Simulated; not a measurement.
# Al₂Si₂O₅(OH)₄: the ²⁷Al central transition at 7.05 and 14.1 T

Al₂Si₂O₅(OH)₄, monoclinic, space group Cm (No. 8). The field gradients at the nuclei come from a PBEsol calculation by the program. ²⁷Al has spin 5/2. Drawn is its central transition under fast spinning, to second order in the quadrupolar coupling, with 0.56 ppm of broadening; dotted lines mark the isotropic shift.

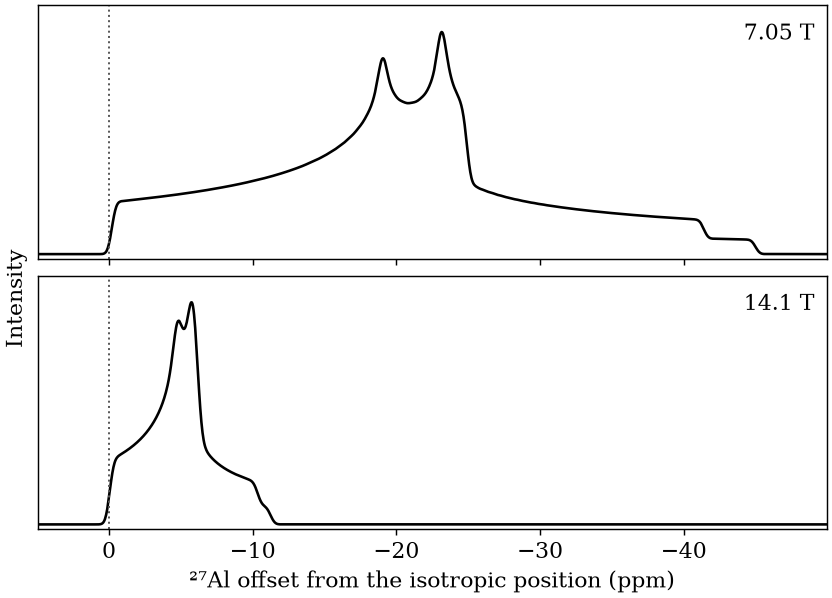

| site | neighbours | atoms in the computed cell | C_Q (MHz) | η |
| --- | --- | --- | --- | --- |
| Al | six O at 1.86 to 2.04 Å | 2 | 4.07 | 0.81 |

The steps and horns of the line aren't separate sites; they belong to crystallites turned differently against the field. The second-order effect pulls the line to the right of its isotropic position, the centre of gravity of Al by 19.8 ppm at 7.05 T and by 4.9 ppm at 14.1 T. In ppm it falls with the square of the field, so the width shrinks by the same factor, 4.0. NMR of Al₂Si₂O₅(OH)₄ has been measured on another structure (P1).

Run time: 3 s on 4 threads of Arm Neoverse V1, shared host (SCF and fields at the nuclei, PBEsol, Al2Si2H4O9, 17 atoms, k-mesh 4×4×3, cutoff 420 eV).
